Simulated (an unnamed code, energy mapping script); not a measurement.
# Spin model of CuH2O2 monolayer from collinear orders, part 2 of 2

Wanted: the magnetic order of CuH2O2 monolayer, its couplings and an estimate of its ordering temperature, by LDA+U (9 eV).

LDA with U = 9 eV on Cu d, ortho-atomic projectors; plane waves, U on orthogonalised atomic orbitals unless named otherwise, collinear spin, no spin–orbit coupling.

So far. Step 3 (Order 1: parallel, cell A of 20 atoms): The run ends ferromagnetic.

## 4. Order 2: compensated +−+−, cell A of 20 atoms

This order reverses 2 of the 2 neighbours at 2.96 Å, 2 of the 2 neighbours at 3.36 Å and 0 of the 2 neighbours at 3.47 Å, counted for an average magnetic atom.

input.yaml

```yaml
crystal:
  lattice:
    - [5.101347, 2.953667, 0.0]
    - [-0.285296, 5.907334, 0.0]
    - [0.0, 0.0, 20.212658]
  atoms:
    - { symbol: Cu, position: [0.715393, 0.87098775, 0.459876], spin: 1.0 }
    - { symbol: Cu, position: [0.715393, 0.37098775, 0.459876], spin: -1.0 }
    - { symbol: O, position: [0.738151, 0.118166, 0.393905] }
    - { symbol: O, position: [0.738151, 0.618166, 0.393905] }
    - { symbol: O, position: [0.788375, 0.078766, 0.522977] }
    - { symbol: O, position: [0.788375, 0.578766, 0.522977] }
    - { symbol: O, position: [0.288375, 0.078766, 0.477023] }
    - { symbol: O, position: [0.288375, 0.578766, 0.477023] }
    - { symbol: Cu, position: [0.215393, 0.37098775, 0.540124], spin: 1.0 }
    - { symbol: Cu, position: [0.215393, 0.87098775, 0.540124], spin: -1.0 }
    - { symbol: H, position: [0.195528, 0.1021755, 0.43547] }
    - { symbol: H, position: [0.195528, 0.6021755, 0.43547] }
    - { symbol: O, position: [0.238151, 0.118166, 0.606095] }
    - { symbol: O, position: [0.238151, 0.618166, 0.606095] }
    - { symbol: H, position: [0.071031, 0.196173, 0.628945] }
    - { symbol: H, position: [0.071031, 0.696173, 0.628945] }
    - { symbol: H, position: [0.695528, 0.1021755, 0.56453] }
    - { symbol: H, position: [0.695528, 0.6021755, 0.56453] }
    - { symbol: H, position: [0.571031, 0.196173, 0.371055] }
    - { symbol: H, position: [0.571031, 0.696173, 0.371055] }
magnetization:
  spin_polarized: true
kpoints:
  mp_grid: { grid: [5, 5, 1] }
hamiltonian:
  xc: lda
  hubbard:
    sites:
      - { species: Cu, l: d, u_eff: 9.0 }
      - { site: 0, l: d, u_eff: 9.0, starting_ns: [{ spin: up, occupation_matrix: cu1_major }, { spin: down, occupation_matrix: cu1_minor }] }
      - { site: 1, l: d, u_eff: 9.0, starting_ns: [{ spin: up, occupation_matrix: cu1_minor }, { spin: down, occupation_matrix: cu1_major }] }
      - { site: 8, l: d, u_eff: 9.0, starting_ns: [{ spin: up, occupation_matrix: cu5_major }, { spin: down, occupation_matrix: cu5_minor }] }
      - { site: 9, l: d, u_eff: 9.0, starting_ns: [{ spin: up, occupation_matrix: cu5_minor }, { spin: down, occupation_matrix: cu5_major }] }
    projectors: ortho-atomic
    occupation_matrices:
      cu1_major:
        matrix:
          - [0.997, 0.0, 0.0, 0.002, 0.0]
          - [0.0, 0.998, 0.0, -0.001, 0.0]
          - [0.0, 0.0, 0.995, -0.001, 0.0]
          - [0.002, -0.001, -0.001, 0.993, 0.0]
          - [0.0, 0.0, 0.0, 0.0, 0.998]
      cu1_minor:
        matrix:
          - [0.996, -0.001, 0.025, 0.003, -0.002]
          - [-0.001, 0.998, 0.019, 0.0, -0.002]
          - [0.025, 0.019, 0.387, -0.028, 0.05]
          - [0.003, 0.0, -0.028, 0.991, 0.002]
          - [-0.002, -0.002, 0.05, 0.002, 0.994]
      cu5_major:
        matrix:
          - [0.997, 0.0, 0.0, 0.002, 0.0]
          - [0.0, 0.998, 0.0, 0.001, 0.0]
          - [0.0, 0.0, 0.995, 0.001, 0.0]
          - [0.002, 0.001, 0.001, 0.993, 0.0]
          - [0.0, 0.0, 0.0, 0.0, 0.998]
      cu5_minor:
        matrix:
          - [0.996, 0.001, -0.025, 0.003, -0.002]
          - [0.001, 0.998, 0.019, 0.0, 0.002]
          - [-0.025, 0.019, 0.387, 0.028, -0.05]
          - [0.003, 0.0, 0.028, 0.991, 0.002]
          - [-0.002, 0.002, -0.05, 0.002, 0.994]
scf:
  occupations: { method: fermi_dirac, width: 0.05 }
output:
  eigenvalues: true
```

Launch:

```sh
> dft run input.yaml --threads 4 --pin off --max-ram 8192MiB --backend cpu --events-out ev --progress --plain --runs-dir out
```

Numbers of over 12 decimals in the logs are rounded to 6 here.

Log:

```text
[...]
Crystal: 20 atoms, lattice volume = 626.148 Å³
Basis set: ecut = 420 eV, 12217 PW (Γ)
Bands: 88, of which v1, the nominal top of the filled ones, is band 66 counted from 1 (65 counted from 0)
Symmetry: 2 space group operations
[...]
k-points: 13 of 25 (time reversal used)
[...]
Starting moments: Σ|m| = 4 μB on 4 of 20 sites
Starting magnetic order: antiferromagnet; a translation exchanges its spin sublattices: spin-degenerate at every k-point
[...]
SCF iter   1: F=—  HF=-30797.548897 eV  |F-HF|=—  |Δ(HF+E_count)|=         —  Δρ=5.91e-2 (↑5.91e-2 ↓5.91e-2)  dr2=7.49e1  dr2_m=9.87e-1  M=0.000 μB ∫|m|=4.086 μB  β_m=1.00  ethr=3.10e-3  ⟨swp⟩=7.2  Hψ=5214  notcnv=0  defer=57
[...]
SCF iter  20: F=-30777.369578 eV  HF=-30777.369578 eV  |F-HF|=3.20e-10  |Δ(HF+E_count)|=  3.78e-10  Δρ=3.96e-7 (↑3.96e-7 ↓3.96e-7)  dr2=2.42e-9  dr2_m=1.65e-10  M=0.000 μB ∫|m|=3.628 μB  ethr=2.91e-12  ⟨swp⟩=1.0  Hψ=2713  notcnv=0
SCF 1 converged in 20 iterations: F = -30777.369578 eV  dr2 = 2.42e-9
[...]
SCF converged after 20 iterations
[...]
Magnetization: 0.0000 μB (66.0000 up, 66.0000 down)
Absolute magnetization: 3.6128 μB (∫|ρ↑−ρ↓|, with the PAW one-centre terms)
[...]
Per-site moments (μB) at R_I (Å): [(0.661646, 0.804843), (-0.661646, 0.804843), (0.00226155, 0.408282), (-0.00226155, 0.408282), (0.00110651, 0.403032), (-0.00110651, 0.403032), (-0.00110651, 0.403032), (0.00110651, 0.403032), (0.661646, 0.804843), (-0.661646, 0.804843), (0.000551794, 0.403032), (-0.000551794, 0.403032), (-0.00226155, 0.408282), (0.00226155, 0.408282), (-7.881666798835479e-5, 0.408282), (7.881666798836057e-5, 0.408282), (-0.000551794, 0.403032), (0.000551794, 0.403032), (7.881666798836247e-5, 0.408282), (-7.881666798836415e-5, 0.408282)]
Free energy (F): -30777.369578 eV
[...]
Internal energy: -30777.369578 eV  (E = F + TS)
E sigma→0 (E₀):  -30777.369578 eV
Fermi energy:    -2.259978 eV
[...]
--- Specified on-site occupations, and those of the state reported ---
  electrons in the specified blocks: 37.3880 specified, 37.3717 found
[...]
--- Band table (eV; the first three rows and the last of 26) ---
  k-point 0 ↑: bands = [... 62 lower, -4.1465, -4.1101, -3.3134, -3.1955, -0.9712, -0.8995, -0.1434, 0.9579, ... 18 higher]
  k-point 1 ↑: bands = [... 62 lower, -4.1427, -4.0938, -3.4186, -3.3522, -1.0684, -1.0466, 0.2198, 1.2297, ... 18 higher]
  k-point 2 ↑: bands = [... 62 lower, -4.2376, -4.1395, -3.5950, -3.5924, -1.2410, -1.2350, 1.0739, 1.8788, ... 18 higher]
  k-point 12 ↓: bands = [... 62 lower, -3.9296, -3.9161, -3.4395, -3.3936, -1.0522, -1.0505, 1.7420, 1.8147, ... 18 higher]
Occupation matrices written to <dir>
```

Wall time 60 s (4 threads of Arm Neoverse V1, shared host); peak memory 2 GiB; 3.8 min of CPU time.

Spin moment in the sphere by atom:

| atom | spin moment in the sphere (μB) |
| --- | --- |
| Cu1 | 0.662 |
| Cu2 | -0.662 |
| O3 | 0.002 |
| O4 | -0.002 |
| O5 | 0.001 |
| O6 | -0.001 |
| O7 | -0.001 |
| O8 | 0.001 |
| Cu9 | 0.662 |
| Cu10 | -0.662 |
| H11 | 0.001 |
| H12 | -0.001 |
| O13 | -0.002 |
| O14 | 0.002 |
| H15 | 0.000 |
| H16 | 0.000 |
| H17 | -0.001 |
| H18 | 0.001 |
| H19 | 0.000 |
| H20 | 0.000 |

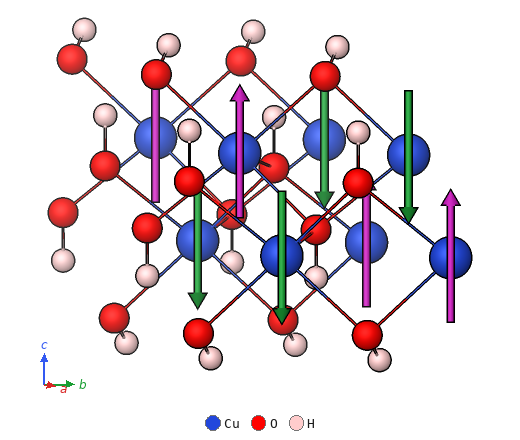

Spin moment in the sphere as arrows, the longest 0.662 μB. Up and down stand for the sign. Arrows give size and sign along the axis of quantisation, drawn up and down the page. The two directions have two colours. 2×1×1 cells are drawn.

The run ends antiferromagnetic, 6.78 meV a magnetic atom above the parallel order of its cell.

## 5. Run 3 (compensated +−−+; cell A, 20 atoms)

This order reverses 2 of the 2 neighbours at 2.96 Å, 0 of the 2 neighbours at 3.36 Å and 2 of the 2 neighbours at 3.47 Å, counted for an average magnetic atom.

Edit input.yaml of step 4 so:

```diff
@@ -14,4 +14,4 @@
     - { symbol: O, position: [0.288375, 0.578766, 0.477023] }
-    - { symbol: Cu, position: [0.215393, 0.37098775, 0.540124], spin: 1.0 }
-    - { symbol: Cu, position: [0.215393, 0.87098775, 0.540124], spin: -1.0 }
+    - { symbol: Cu, position: [0.215393, 0.37098775, 0.540124], spin: -1.0 }
+    - { symbol: Cu, position: [0.215393, 0.87098775, 0.540124], spin: 1.0 }
     - { symbol: H, position: [0.195528, 0.1021755, 0.43547] }
@@ -37,4 +37,4 @@
       - { site: 1, l: d, u_eff: 9.0, starting_ns: [{ spin: up, occupation_matrix: cu1_minor }, { spin: down, occupation_matrix: cu1_major }] }
-      - { site: 8, l: d, u_eff: 9.0, starting_ns: [{ spin: up, occupation_matrix: cu5_major }, { spin: down, occupation_matrix: cu5_minor }] }
-      - { site: 9, l: d, u_eff: 9.0, starting_ns: [{ spin: up, occupation_matrix: cu5_minor }, { spin: down, occupation_matrix: cu5_major }] }
+      - { site: 8, l: d, u_eff: 9.0, starting_ns: [{ spin: up, occupation_matrix: cu5_minor }, { spin: down, occupation_matrix: cu5_major }] }
+      - { site: 9, l: d, u_eff: 9.0, starting_ns: [{ spin: up, occupation_matrix: cu5_major }, { spin: down, occupation_matrix: cu5_minor }] }
     projectors: ortho-atomic
```

Log:

```text
[...]
Crystal: 20 atoms, lattice volume = 626.148 Å³
Basis set: ecut = 420 eV, 12217 PW (Γ)
Bands: 88, of which v1, the nominal top of the filled ones, is band 66 counted from 1 (65 counted from 0)
Symmetry: 2 space group operations
[...]
k-points: 13 of 25 (time reversal used)
[...]
Starting moments: Σ|m| = 4 μB on 4 of 20 sites
[...]
k-point 1 ↑: bands = [... 62 lower, -4.1353, -4.0920, -3.4064, -3.3639, -1.0811, -1.0316, 0.2210, 1.2302, ... 18 higher]
  k-point 2 ↑: bands = [... 62 lower, -4.2512, -4.0919, -3.6080, -3.5889, -1.2865, -1.1886, 1.0749, 1.8795, ... 18 higher]
  k-point 12 ↓: bands = [... 62 lower, -3.9286, -3.9134, -3.4393, -3.3921, -1.0591, -1.0408, 1.7429, 1.8153, ... 18 higher]
Occupation matrices written to <dir>
[key lines of the parts left out:]
SCF converged after 21 iterations
Magnetization: 0.0000 μB (66.0000 up, 66.0000 down)
Free energy (F): -30777.368898 eV
Fermi energy:    -2.270873 eV
```

The job ended after 62 s (4 threads; peak memory 2 GiB).

The run ends antiferromagnetic, 6.95 meV a magnetic atom above the parallel order of its cell.

## 6. Run 4 (uncompensated +++−; cell A, 20 atoms)

This order reverses 1 of the 2 neighbours at 2.96 Å, 1 of the 2 neighbours at 3.36 Å and 1 of the 2 neighbours at 3.47 Å, counted for an average magnetic atom.

Edit input.yaml of step 5 so:

```diff
@@ -7,3 +7,3 @@
     - { symbol: Cu, position: [0.715393, 0.87098775, 0.459876], spin: 1.0 }
-    - { symbol: Cu, position: [0.715393, 0.37098775, 0.459876], spin: -1.0 }
+    - { symbol: Cu, position: [0.715393, 0.37098775, 0.459876], spin: 1.0 }
     - { symbol: O, position: [0.738151, 0.118166, 0.393905] }
@@ -14,4 +14,4 @@
     - { symbol: O, position: [0.288375, 0.578766, 0.477023] }
-    - { symbol: Cu, position: [0.215393, 0.37098775, 0.540124], spin: -1.0 }
-    - { symbol: Cu, position: [0.215393, 0.87098775, 0.540124], spin: 1.0 }
+    - { symbol: Cu, position: [0.215393, 0.37098775, 0.540124], spin: 1.0 }
+    - { symbol: Cu, position: [0.215393, 0.87098775, 0.540124], spin: -1.0 }
     - { symbol: H, position: [0.195528, 0.1021755, 0.43547] }
@@ -36,5 +36,5 @@
       - { site: 0, l: d, u_eff: 9.0, starting_ns: [{ spin: up, occupation_matrix: cu1_major }, { spin: down, occupation_matrix: cu1_minor }] }
-      - { site: 1, l: d, u_eff: 9.0, starting_ns: [{ spin: up, occupation_matrix: cu1_minor }, { spin: down, occupation_matrix: cu1_major }] }
-      - { site: 8, l: d, u_eff: 9.0, starting_ns: [{ spin: up, occupation_matrix: cu5_minor }, { spin: down, occupation_matrix: cu5_major }] }
-      - { site: 9, l: d, u_eff: 9.0, starting_ns: [{ spin: up, occupation_matrix: cu5_major }, { spin: down, occupation_matrix: cu5_minor }] }
+      - { site: 1, l: d, u_eff: 9.0, starting_ns: [{ spin: up, occupation_matrix: cu1_major }, { spin: down, occupation_matrix: cu1_minor }] }
+      - { site: 8, l: d, u_eff: 9.0, starting_ns: [{ spin: up, occupation_matrix: cu5_major }, { spin: down, occupation_matrix: cu5_minor }] }
+      - { site: 9, l: d, u_eff: 9.0, starting_ns: [{ spin: up, occupation_matrix: cu5_minor }, { spin: down, occupation_matrix: cu5_major }] }
     projectors: ortho-atomic
```

Log:

```text
[...]
Crystal: 20 atoms, lattice volume = 626.148 Å³
Basis set: ecut = 420 eV, 12217 PW (Γ)
Bands: 88, of which v1, the nominal top of the filled ones, is band 66 counted from 1 (65 counted from 0)
Symmetry: 1 space group operations
[...]
k-points: 13 of 25 (time reversal used)
[...]
Starting moments: Σ|m| = 4 μB on 4 of 20 sites
[...]
k-point 1 ↑: bands = [... 62 lower, -4.2226, -4.1504, -3.5918, -3.3830, -3.2809, -1.0519, 0.1976, 1.2074, ... 18 higher]
  k-point 2 ↑: bands = [... 62 lower, -4.3678, -4.2181, -3.6853, -3.6531, -3.6061, -1.2331, 1.0535, 1.8534, ... 18 higher]
  k-point 12 ↓: bands = [... 62 lower, -3.8675, -3.8063, -3.4040, -1.1666, -1.0441, -0.8961, 1.7667, 1.8417, ... 18 higher]
Occupation matrices written to <dir>
[key lines of the parts left out:]
SCF converged after 20 iterations
Magnetization: 2.0000 μB (67.0000 up, 65.0000 down)
Free energy (F): -30777.381735 eV
Fermi energy:    -2.184965 eV
```

The job ended after 1.7 min (4 threads; peak memory 2.1 GiB).

The run ends ferrimagnetic, 3.74 meV a magnetic atom above the parallel order of its cell.

## 7. Parallel start in cell B (10 atoms)

A new cell needs its own zero of energy.

input.yaml

```yaml
crystal:
  lattice:
    - [5.243995, 0.0, 0.0]
    - [-0.142648, 2.953667, 0.0]
    - [0.0, 0.0, 20.212658]
  atoms:
    - { symbol: Cu, position: [0.715393, 0.4573685, 0.459876], spin: 1.0 }
    - { symbol: O, position: [0.738151, 0.974483, 0.393905] }
    - { symbol: O, position: [0.788375, 0.945907, 0.522977] }
    - { symbol: O, position: [0.288375, 0.445907, 0.477023] }
    - { symbol: Cu, position: [0.215393, 0.9573685, 0.540124], spin: 1.0 }
    - { symbol: H, position: [0.195528, 0.399879, 0.43547] }
    - { symbol: O, position: [0.238151, 0.474483, 0.606095] }
    - { symbol: H, position: [0.071031, 0.463377, 0.628945] }
    - { symbol: H, position: [0.695528, 0.899879, 0.56453] }
    - { symbol: H, position: [0.571031, 0.963377, 0.371055] }
magnetization:
  spin_polarized: true
kpoints:
  mp_grid: { grid: [5, 9, 1] }
hamiltonian:
  xc: lda
  hubbard:
    sites:
      - { species: Cu, l: d, u_eff: 9.0 }
      - { site: 0, l: d, u_eff: 9.0, starting_ns: [{ spin: up, occupation_matrix: cu1_major }, { spin: down, occupation_matrix: cu1_minor }] }
      - { site: 4, l: d, u_eff: 9.0, starting_ns: [{ spin: up, occupation_matrix: cu5_major }, { spin: down, occupation_matrix: cu5_minor }] }
    projectors: ortho-atomic
    occupation_matrices:
      cu1_major:
        matrix:
          - [0.997, 0.0, 0.0, 0.002, 0.0]
          - [0.0, 0.998, 0.0, -0.001, 0.0]
          - [0.0, 0.0, 0.995, -0.001, 0.0]
          - [0.002, -0.001, -0.001, 0.993, 0.0]
          - [0.0, 0.0, 0.0, 0.0, 0.998]
      cu1_minor:
        matrix:
          - [0.996, -0.001, 0.025, 0.003, -0.002]
          - [-0.001, 0.998, 0.019, 0.0, -0.002]
          - [0.025, 0.019, 0.387, -0.028, 0.05]
          - [0.003, 0.0, -0.028, 0.991, 0.002]
          - [-0.002, -0.002, 0.05, 0.002, 0.994]
      cu5_major:
        matrix:
          - [0.997, 0.0, 0.0, 0.002, 0.0]
          - [0.0, 0.998, 0.0, 0.001, 0.0]
          - [0.0, 0.0, 0.995, 0.001, 0.0]
          - [0.002, 0.001, 0.001, 0.993, 0.0]
          - [0.0, 0.0, 0.0, 0.0, 0.998]
      cu5_minor:
        matrix:
          - [0.996, 0.001, -0.025, 0.003, -0.002]
          - [0.001, 0.998, 0.019, 0.0, 0.002]
          - [-0.025, 0.019, 0.387, 0.028, -0.05]
          - [0.003, 0.0, 0.028, 0.991, 0.002]
          - [-0.002, 0.002, -0.05, 0.002, 0.994]
scf:
  occupations: { method: fermi_dirac, width: 0.05 }
output:
  eigenvalues: true
```

Log:

```text
[...]
Crystal: 10 atoms, lattice volume = 313.074 Å³
Basis set: ecut = 420 eV, 6069 PW (Γ)
Bands: 44, of which v1, the nominal top of the filled ones, is band 33 counted from 1 (32 counted from 0)
Symmetry: 2 space group operations
[...]
k-points: 23 of 45 (time reversal used)
[...]
Starting moments: Σ|m| = 2 μB on 2 of 10 sites
[...]
k-point 1 ↑: bands = [... 29 lower, -4.6105, -4.3102, -4.2926, -3.3399, -3.3294, 0.1764, 1.1845, 2.8632, ... 7 higher]
  k-point 2 ↑: bands = [... 29 lower, -4.9278, -4.6469, -4.4360, -3.7762, -3.7441, 1.0354, 1.8086, 3.4400, ... 7 higher]
  k-point 22 ↓: bands = [... 29 lower, -4.4145, -3.8191, -3.7374, -0.9377, -0.9072, 1.3416, 1.9725, 2.8408, ... 7 higher]
Occupation matrices written to <dir>
[key lines of the parts left out:]
SCF converged after 17 iterations
Magnetization: 2.0000 μB (34.0000 up, 32.0000 down)
Free energy (F): -15388.698295 eV
Fermi energy:    -2.159022 eV
```

It took 32 s on 4 threads; peak memory 0.93 GiB; 2.1 min of CPU time.

The run ends ferromagnetic. For each magnetic atom its energy differs from the parallel run of the first cell by 0.03 meV, an error that one common reference would have brought in.

## 8. Order 6: compensated +−, cell B of 10 atoms

This order reverses 0 of the 2 neighbours at 2.96 Å, 2 of the 2 neighbours at 3.36 Å and 2 of the 2 neighbours at 3.47 Å, counted for an average magnetic atom.

Edit input.yaml of step 7 so:

```diff
@@ -10,3 +10,3 @@
     - { symbol: O, position: [0.288375, 0.445907, 0.477023] }
-    - { symbol: Cu, position: [0.215393, 0.9573685, 0.540124], spin: 1.0 }
+    - { symbol: Cu, position: [0.215393, 0.9573685, 0.540124], spin: -1.0 }
     - { symbol: H, position: [0.195528, 0.399879, 0.43547] }
@@ -26,3 +26,3 @@
       - { site: 0, l: d, u_eff: 9.0, starting_ns: [{ spin: up, occupation_matrix: cu1_major }, { spin: down, occupation_matrix: cu1_minor }] }
-      - { site: 4, l: d, u_eff: 9.0, starting_ns: [{ spin: up, occupation_matrix: cu5_major }, { spin: down, occupation_matrix: cu5_minor }] }
+      - { site: 4, l: d, u_eff: 9.0, starting_ns: [{ spin: up, occupation_matrix: cu5_minor }, { spin: down, occupation_matrix: cu5_major }] }
     projectors: ortho-atomic
```

Log:

```text
[...]
Crystal: 10 atoms, lattice volume = 313.074 Å³
Basis set: ecut = 420 eV, 6069 PW (Γ)
Bands: 44, of which v1, the nominal top of the filled ones, is band 33 counted from 1 (32 counted from 0)
Symmetry: 1 space group operations
[...]
k-points: 23 of 45 (time reversal used)
[...]
Starting moments: Σ|m| = 2 μB on 2 of 10 sites
[...]
k-point 1 ↑: bands = [... 29 lower, -4.4087, -4.1777, -4.1032, -3.3271, -0.9540, 0.2337, 1.2401, 2.8907, ... 7 higher]
  k-point 2 ↑: bands = [... 29 lower, -4.7816, -4.3486, -4.2923, -3.7224, -1.2324, 1.0901, 1.8720, 3.4741, ... 7 higher]
  k-point 22 ↓: bands = [... 29 lower, -4.4725, -4.0069, -3.8636, -3.3077, -0.9246, 1.2965, 1.9293, 2.7979, ... 7 higher]
Occupation matrices written to <dir>
[key lines of the parts left out:]
SCF converged after 22 iterations
Magnetization: -0.0000 μB (33.0000 up, 33.0000 down)
Free energy (F): -15388.695809 eV
Fermi energy:    -2.156909 eV
```

Wall time 44 s (4 threads); peak memory 0.94 GiB.

The run ends antiferromagnetic, 1.24 meV a magnetic atom above the parallel order of its cell.

## 9. Mapping onto a Heisenberg model

Each energy difference is a sum of couplings weighted by the pairs that the order reverses. A few near shells are fitted to the differences by least squares. Energies are those extrapolated to zero occupation width, not the free energies F.

Energies from the parallel order of the same cell:

```csv
order,atoms,energy (meV a magnetic atom),moments (μB),moments kept as typed,"opposed neighbours at 2.96, 3.36, 3.47 Å"
parallel in cell A,20,0.00,0.66,yes,"0, 0, 0"
compensated +−+− in cell A,20,6.78,0.66,yes,"2, 2, 0"
compensated +−−+ in cell A,20,6.95,0.66,yes,"2, 0, 2"
uncompensated +++− in cell A,20,3.74,0.66,yes,"1, 1, 1"
parallel in cell B,10,0.00,0.66,yes,"0, 0, 0"
compensated +− in cell B,10,1.24,0.66,yes,"0, 2, 2"
```

The Heisenberg fit (each pair counts twice, positive J is ferromagnetic):

| pair | distance (Å) | neighbours | J (meV) |
| --- | --- | --- | --- |
| Cu–Cu | 2.96 | 2 | 1.56 |
| Cu–Cu | 3.36 | 2 | 0.134 |
| Cu–Cu | 3.47 | 2 | 0.177 |

Limits of this fit: near shells that these orders cannot separate enter the values.

## 10. Against another level

The first set of orders, under LDA+U (1.5 eV), took 29 min of CPU time summed over its finished orders (seed run apart), these 25 min.

| quantity | this set | first set |
| --- | --- | --- |
| J at 2.96 Å, meV | 1.56 | 1.18 |
| J at 3.36 Å, meV | 0.134 | 0.488 |
| J at 3.47 Å, meV | 0.177 | 0.715 |

The coupling that led in the first set goes from 1.18 to 1.56 meV.

## 11. Outcome

```yaml
lowest_order_tried: parallel
largest_fitted_value_a_combination_of_shells_cu_cu_at_2p96_a: 1.56 meV
```

In words: Of the orders tried, CuH2O2 monolayer prefers parallel moments under LDA+U (9 eV). The coupling at 2.96 Å is 1.3 times that of the first set, at 0.87 times the CPU time. The largest fitted coupling is the Cu–Cu pair at 2.96 Å, ferromagnetic at 1.6 meV, across a ligand at about 96°. A ferromagnetic sign on a path near 90° is what the Goodenough–Kanamori rules expect, though these runs do not test the mechanism. The orders also reverse pairs at 5.24, 5.30 and 5.50 Å, which are not fitted, so the fitted values hold their part too. No fitted order reverses the pairs at 5.89 Å, so their coupling is unknown and is set to zero in the model. The 4 differences hold only 3 independent equations for a pair model, so the fit of 3 couplings has none to spare and its small miss tests the pair form alone. In the fitted orders moments change by up to 0.56 % against the parallel run of the same cell, so their size stays put. With a near shell that the orders cannot separate, no temperature is given.

[Logs and program files are shortened in this print: banners, set-up blocks, solver, clock and traceback lines can be left out without a mark of their own.]

[Logs are printed without paths, hosts, clocks, repeated set-up lines and the standing remarks that a program may print on its own settings, such as how far it seeks lower states.]

[Hosts, paths, dates, database ids (printed as entryN), source tags and the programs' standing remarks are cut or masked in the printed files.]

[Where a cell is said to come from a database of computed structures, the database is the Materials Project.]
